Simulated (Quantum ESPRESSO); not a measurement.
**ZnSe (Stilleite): potentials for phonons**

Wanted: the same phonon run on ZnSe (Stilleite) at several levels.

Calculated with Quantum ESPRESSO 7.5; DFT LDA, scalar-relativistic, plane waves, JTH PAW pseudopotentials.

The experiments to compare with:

“Phonon-based partition of (ZnSe-like) semiconductor mixed crystals on approach to their pressure-induced structural transition” (2020, arxiv:2008.07187) quotes from earlier work for ZnSe, zincblende (pure ZnSe, earlier work): Raman mode (TO) about 207 cm⁻¹ [Literature Raman frequency quoted as a normalising parameter in the cross-section model].

### 1. Set-up

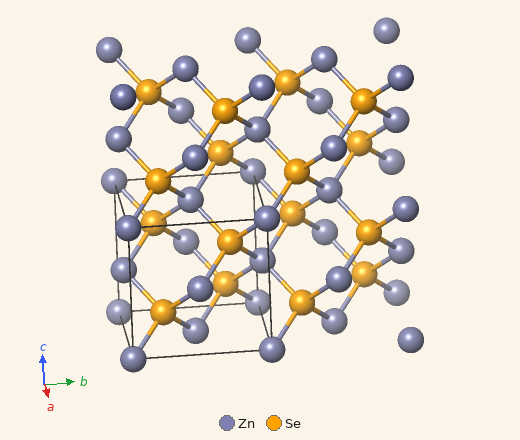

The starting structure, seen slightly off an axis (zinc blue, selenium orange). 1×2×2 cells are drawn. This picture shows the conventional cell, with its axes. Bonds to atoms that aren't drawn are left out. Some periodic images of atoms are drawn too.

Structure file:

```cif
data_structure
_symmetry_space_group_name_H-M 'F-43m'
_symmetry_Int_Tables_number 216
_cell_length_a 5.6676
_cell_length_b 5.6676
_cell_length_c 5.6676
_cell_angle_alpha 90.000
_cell_angle_beta 90.000
_cell_angle_gamma 90.000
_cell_volume 182.05
loop_
_atom_site_label
_atom_site_type_symbol
_atom_site_symmetry_multiplicity
_atom_site_Wyckoff_symbol
_atom_site_fract_x
_atom_site_fract_y
_atom_site_fract_z
_atom_site_occupancy
Zn1 Zn 4 a 0.00000 0.00000 0.00000 1
Se1 Se 4 d 0.25000 0.25000 0.75000 1
```

### 2. A probe with smearing

A cheap run with smearing and empty bands tells whether the crystal has a gap, which decides between fixed occupations and smearing later on.

The input, probe.in:

```
 &control
    calculation='scf',
    prefix='x',
    outdir='./tmp',
    pseudo_dir='./pseudo',
    tprnfor=.true.,
    tstress=.true.,
    verbosity='high',
 /
 &system
    ibrav=0,
    nat=2,
    ntyp=2,
    ecutwfc=50.0,
    ecutrho=250.0,
    occupations='smearing',
    smearing='gaussian',
    degauss=0.01,
 /
 &electrons
    conv_thr=1.0d-07,
    mixing_beta=0.7,
    electron_maxstep=100,
 /
ATOMIC_SPECIES
 Zn     65.3800  Zn.upf
 Se     78.9710  Se.upf
CELL_PARAMETERS angstrom
     0.000000000    2.833800000    2.833800000
     2.833800000    0.000000000    2.833800000
     2.833800000    2.833800000    0.000000000
ATOMIC_POSITIONS crystal
 Zn     0.000000000   0.000000000   0.000000000
 Se     0.250000000   0.250000000   0.250000000
K_POINTS automatic
 6 6 6 0 0 0
```

Started as:

```
$ OMP_NUM_THREADS=1 mpirun -n 4 pw.x -nk 4 -in probe.in > probe.out
```

Output:

```text
[banners, grids, parts of the stress and lines that vanish by symmetry left out]
Program PWSCF v.7.5
     file Zn.upf: wavefunction(s)  0S 0P 0P 3D 0D renormalized
     file Se.upf: wavefunction(s)  0S 4P 0P renormalized
[...]
kinetic-energy cutoff     =      50.0000  Ry
     charge density cutoff     =     250.0000  Ry
     scf convergence threshold =      1.0E-07
[...]
Exchange-correlation= SLA PW NOGX NOGC
                           (   1   4   0   0   0   0   0)
[...]
24 Sym. Ops. (no inversion) found
[...]
(     0          1          0      )
                  (     0          0          1      )
[...]
( -0.0000000  1.0000000  0.0000000 )
                  ( -0.0000000  0.0000000  1.0000000 )
[...]
(     1          0         -1      )
                  (     0          0         -1      )
[...]
(  0.0000000  1.0000000 -0.0000000 )
[...]
(     1         -1          0      )
                  (     0         -1          0      )
[...]
(  0.0000000 -0.0000000  1.0000000 )
                  (  0.0000000 -1.0000000  0.0000000 )
[...]
number of k points=    16  Gaussian smearing, width (Ry)=  0.0100
[...]
End of self-consistent calculation
[...]
the Fermi energy is     6.2770 ev
!    total energy              =    -421.49787756 Ry
[...]
convergence has been achieved in   7 iterations
[...]
atom    1 type  1   force =     0.00000000    0.00000000   -0.00000000
     atom    2 type  2   force =    -0.00000000   -0.00000000    0.00000000
[...]
Total force =     0.000000     Total SCF correction =     0.000000
[...]
total   stress  (Ry/bohr**3)                   (kbar)     P=      -25.40
[...]
XML data file, charge density, pseudopotentials, collected wavefunctions

   JOB DONE.
```

Elapsed: 3.2 s, on 4 MPI ranks of Arm Neoverse V2, shared host.

Numbers from this step:

* volume per atom: 22.76 Å³
* pressure: -2.54 GPa
* gap on the k-mesh: 1.032 eV

A gap of 1.0 eV opens on this mesh, so the crystal is taken as an insulator; the start stands at -2.5 GPa.

### 3. Relaxing the cell and atoms

The harmonic expansion starts where the forces on the atoms vanish, and stress shifts the frequencies, so cell and atoms are relaxed with tight thresholds.

The input, relax.in:

```
 &control
    calculation='vc-relax',
    prefix='x',
    outdir='./tmp',
    pseudo_dir='./pseudo',
    tprnfor=.true.,
    tstress=.true.,
    forc_conv_thr=2.0d-05,
    etot_conv_thr=1.0d-07,
    nstep=40,
 /
 &system
    ibrav=0,
    nat=2,
    ntyp=2,
    ecutwfc=50.0,
    ecutrho=250.0,
    occupations='fixed',
    nbnd=11,
 /
 &electrons
    conv_thr=1.0d-11,
    mixing_beta=0.7,
    electron_maxstep=100,
 /
 &ions
 /
 &cell
    press_conv_thr=0.2,
 /
ATOMIC_SPECIES
 Zn     65.3800  Zn.upf
 Se     78.9710  Se.upf
CELL_PARAMETERS angstrom
     0.000000000    2.833800000    2.833800000
     2.833800000    0.000000000    2.833800000
     2.833800000    2.833800000    0.000000000
ATOMIC_POSITIONS crystal
 Zn     0.000000000   0.000000000   0.000000000
 Se     0.250000000   0.250000000   0.250000000
K_POINTS automatic
 8 8 8 0 0 0
```

Started as:

```
$ OMP_NUM_THREADS=1 mpirun -n 4 pw.x -nk 4 -in relax.in > relax.out
```

Output:

```text
[banners, grids, parts of the stress and lines that vanish by symmetry left out]
[banner, memory and clock lines left out]
Program PWSCF v.7.5

[...]
kinetic-energy cutoff     =      50.0000  Ry
     charge density cutoff     =     250.0000  Ry
     scf convergence threshold =      1.0E-11
[...]
energy convergence thresh.=      1.0E-07
     force convergence thresh. =      2.0E-05
     press convergence thresh. =      2.0E-01
     Exchange-correlation= SLA PW NOGX NOGC
                           (   1   4   0   0   0   0   0)
[...]
24 Sym. Ops. (no inversion) found
[...]
number of k points=    29
[...]
End of self-consistent calculation
[...]
highest occupied, lowest unoccupied level (ev):     5.7479    6.7825
!    total energy              =    -421.49833090 Ry
[...]
convergence has been achieved in  12 iterations
[...]
atom    1 type  1   force =     0.00000000    0.00000000   -0.00000000
     atom    2 type  2   force =     0.00000000   -0.00000000    0.00000000
     Total force =     0.000000     Total SCF correction =     0.000000
[...]
total   stress  (Ry/bohr**3)                   (kbar)     P=      -34.21
[...]
number of bfgs steps    =   0
[...]
CELL_PARAMETERS (angstrom)
[...]
ATOMIC_POSITIONS (crystal)
Zn              -0.0000000000       -0.0000000000        0.0000000000
Se               0.2500000000        0.2500000000        0.2500000000
[...]
New effective cutoffs (rho, wfc):  252.10   50.58
[...]
End of self-consistent calculation
[...]
highest occupied, lowest unoccupied level (ev):     5.9775    7.0825
!    total energy              =    -421.49938986 Ry
[...]
convergence has been achieved in  27 iterations
[...]
atom    1 type  1   force =     0.00000000    0.00000000   -0.00000000
     atom    2 type  2   force =     0.00000000    0.00000000   -0.00000000
     Total force =     0.000000     Total SCF correction =     0.000000
[...]
total   stress  (Ry/bohr**3)                   (kbar)     P=      -24.16
[...]
number of bfgs steps    =   1
[...]
CELL_PARAMETERS (angstrom)
[...]
ATOMIC_POSITIONS (crystal)
Zn               0.0000000000       -0.0000000000        0.0000000000
Se               0.2500000000        0.2500000000        0.2500000000
[...]
New effective cutoffs (rho, wfc):  256.58   51.48
[...]
End of self-consistent calculation
[...]
highest occupied, lowest unoccupied level (ev):     6.3331    7.5467
!    total energy              =    -421.50022959 Ry
[...]
convergence has been achieved in  29 iterations
[...]
atom    1 type  1   force =    -0.00000000   -0.00000000   -0.00000000
     atom    2 type  2   force =     0.00000000    0.00000000    0.00000000
     Total force =     0.000000     Total SCF correction =     0.000000
[...]
total   stress  (Ry/bohr**3)                   (kbar)     P=       -6.91
[...]
number of bfgs steps    =   2
[...]
CELL_PARAMETERS (angstrom)
[...]
ATOMIC_POSITIONS (crystal)
[...]
New effective cutoffs (rho, wfc):  258.36   51.83
[...]
End of self-consistent calculation
[...]
highest occupied, lowest unoccupied level (ev):     6.4761    7.7330
!    total energy              =    -421.50029724 Ry
[...]
convergence has been achieved in  30 iterations
[...]
atom    1 type  1   force =     0.00000000   -0.00000000    0.00000000
     atom    2 type  2   force =     0.00000000   -0.00000000   -0.00000000
     Total force =     0.000000     Total SCF correction =     0.000000
[...]
total   stress  (Ry/bohr**3)                   (kbar)     P=        0.44
[...]
number of bfgs steps    =   3
[...]
CELL_PARAMETERS (angstrom)
[...]
ATOMIC_POSITIONS (crystal)
[...]
New effective cutoffs (rho, wfc):  258.26   51.81
[...]
End of self-consistent calculation
[...]
highest occupied, lowest unoccupied level (ev):     6.4675    7.7219
!    total energy              =    -421.50029750 Ry
[...]
convergence has been achieved in  28 iterations
[...]
atom    1 type  1   force =     0.00000000    0.00000000   -0.00000000
     atom    2 type  2   force =     0.00000000   -0.00000000   -0.00000000
     Total force =     0.000000     Total SCF correction =     0.000000
[...]
total   stress  (Ry/bohr**3)                   (kbar)     P=       -0.01
[...]
number of bfgs steps    =   4
[...]
small trust_radius: resetting bfgs history
[...]
CELL_PARAMETERS (angstrom)
[...]
ATOMIC_POSITIONS (crystal)
[...]
New effective cutoffs (rho, wfc):  258.26   51.81
[...]
End of self-consistent calculation
[...]
highest occupied, lowest unoccupied level (ev):     6.4675    7.7219
!    total energy              =    -421.50029750 Ry
[...]
convergence has been achieved in  14 iterations
[...]
atom    1 type  1   force =     0.00000000    0.00000000    0.00000000
     atom    2 type  2   force =     0.00000000    0.00000000    0.00000000
     Total force =     0.000000     Total SCF correction =     0.000000
[...]
total   stress  (Ry/bohr**3)                   (kbar)     P=       -0.02
[...]
bfgs converged in   6 scf cycles and   5 bfgs steps
[...]
End of BFGS Geometry Optimization
     Final enthalpy           =    -421.5002974972 Ry
     File ./tmp/x.bfgs deleted, as requested
[...]
CELL_PARAMETERS (angstrom)
[...]
ATOMIC_POSITIONS (crystal)
Zn               0.0000000000        0.0000000000        0.0000000000
Se               0.2500000000        0.2500000000        0.2500000000
[...]
Final scf calculation at the relaxed structure.
[...]
kinetic-energy cutoff     =      50.0000  Ry
     charge density cutoff     =     250.0000  Ry
     scf convergence threshold =      1.0E-13
[...]
press convergence thresh. =      2.0E-01
     Exchange-correlation= SLA PW NOGX NOGC
                           (   1   4   0   0   0   0   0)
[...]
24 Sym. Ops. (no inversion) found
[...]
number of k points=    29
[...]
c_bands:  1 eigenvalues not converged
     c_bands:  1 eigenvalues not converged
     c_bands:  1 eigenvalues not converged
     c_bands:  1 eigenvalues not converged
     c_bands:  1 eigenvalues not converged
     c_bands:  1 eigenvalues not converged
     c_bands:  1 eigenvalues not converged
[...]
End of self-consistent calculation
[...]
highest occupied, lowest unoccupied level (ev):     6.4675    7.7219
!    total energy              =    -421.50028912 Ry
[...]
convergence has been achieved in  19 iterations
[...]
atom    1 type  1   force =    -0.00000000   -0.00000000    0.00000000
     atom    2 type  2   force =     0.00000000    0.00000000   -0.00000000
     Total force =     0.000000     Total SCF correction =     0.000000
[...]
total   stress  (Ry/bohr**3)                   (kbar)     P=       -0.03
[...]
XML data file, charge density, pseudopotentials, collected wavefunctions
```

Wall time 59 s (4 MPI ranks).

Step by step:

```tsv
step	energy less that of the first step (eV)	largest force (eV/Å)	pressure (GPa)	volume (Å³)
1	0.0000	0.0000	-3.42	45.51
2	-0.0144	0.0000	-2.42	44.72
3	-0.0258	0.0000	-0.69	43.56
4	-0.0268	0.0000	0.04	43.11
5	-0.0268	0.0000	0.00	43.13
6	-0.0268	0.0000	0.00	43.13
7	-0.0266	0.0000	0.00	43.13
```

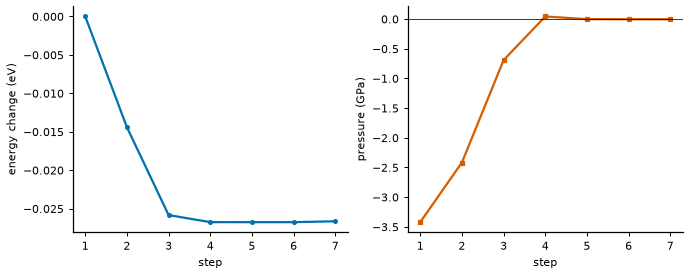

Energy and pressure along the relaxation.

```tsv
conventional cell, symmetrised	before	after	change
a (Å)	5.668	5.567	-1.8 %
b (Å)	5.668	5.567	-1.8 %
c (Å)	5.668	5.567	-1.8 %
volume (Å³/atom)	22.76	21.57	-5.2 %
```

The relaxed structure:

```
CELL_PARAMETERS angstrom
0.00000 2.78351 2.78351
2.78351 0.00000 2.78351
2.78351 2.78351 0.00000
ATOMIC_POSITIONS crystal
Zn 0.00000 0.00000 0.00000
Se 0.25000 0.25000 0.25000
```

The last row of the table of steps is pw.x's closing run on a basis chosen anew for the final cell, so its energy can jump.

Numbers from this step:

```yaml
volume_per_atom: 21.57 Å³
pressure: -0.003000 GPa
gap_on_the_k_mesh: 1.254 eV
```

The volume changes by -5.2 % from the cell with which this run began.

### 4. Self-consistent run for the response

The response is built on this ground state, so it is converged far tighter than an energy would need. With a gap, occupations are fixed, which also allows the response to an electric field.

The input, scf.in:

```
 &control
    calculation='scf',
    prefix='x',
    outdir='./tmp',
    pseudo_dir='./pseudo',
    tprnfor=.true.,
    tstress=.true.,
 /
 &system
    ibrav=0,
    nat=2,
    ntyp=2,
    ecutwfc=50.0,
    ecutrho=250.0,
    occupations='fixed',
    nbnd=11,
 /
 &electrons
    conv_thr=1.0d-12,
    mixing_beta=0.7,
    electron_maxstep=100,
 /
ATOMIC_SPECIES
 Zn     65.3800  Zn.upf
 Se     78.9710  Se.upf
CELL_PARAMETERS angstrom
     0.000000000    2.783511981    2.783511981
     2.783511981    0.000000000    2.783511981
     2.783511981    2.783511981    0.000000000
ATOMIC_POSITIONS crystal
 Zn     0.000000000   0.000000000   0.000000000
 Se     0.250000000   0.250000000   0.250000000
K_POINTS automatic
 8 8 8 0 0 0
```

Started as:

```
$ OMP_NUM_THREADS=1 mpirun -n 4 pw.x -nk 4 -in scf.in > scf.out
```

Output:

```text
[banners, grids, parts of the stress and lines that vanish by symmetry left out]
[banner, memory and clock lines left out]
Program PWSCF v.7.5

[...]
kinetic-energy cutoff     =      50.0000  Ry
     charge density cutoff     =     250.0000  Ry
     scf convergence threshold =      1.0E-12
[...]
Exchange-correlation= SLA PW NOGX NOGC
                           (   1   4   0   0   0   0   0)
[...]
24 Sym. Ops. (no inversion) found
[...]
number of k points=    29
[...]
End of self-consistent calculation
[...]
highest occupied, lowest unoccupied level (ev):     6.4675    7.7219
!    total energy              =    -421.50028912 Ry
[...]
convergence has been achieved in  12 iterations
[...]
atom    1 type  1   force =     0.00000000   -0.00000000    0.00000000
     atom    2 type  2   force =     0.00000000   -0.00000000   -0.00000000
     Total force =     0.000000     Total SCF correction =     0.000000
[...]
total   stress  (Ry/bohr**3)                   (kbar)     P=       -0.02
[...]
XML data file, charge density, pseudopotentials, collected wavefunctions
```

Elapsed: 6.4 s, on 4 MPI ranks.

This step gave:

| Property | Result |
| --- | --- |
| pressure | -0.002 GPa |

The cell stands at -0.002 GPa, close enough for phonons.

(Continued in part 2 of 3.)

[Host names and launcher messages were left out of these logs when they were recorded.]

[Logs are printed without paths, hosts, clocks, repeated set-up lines and the standing remarks that a program may print on its own settings, such as how far it seeks lower states.]

[Hosts, paths, dates, database ids (printed as entryN), source tags and the programs' standing remarks are cut or masked in the printed files.]
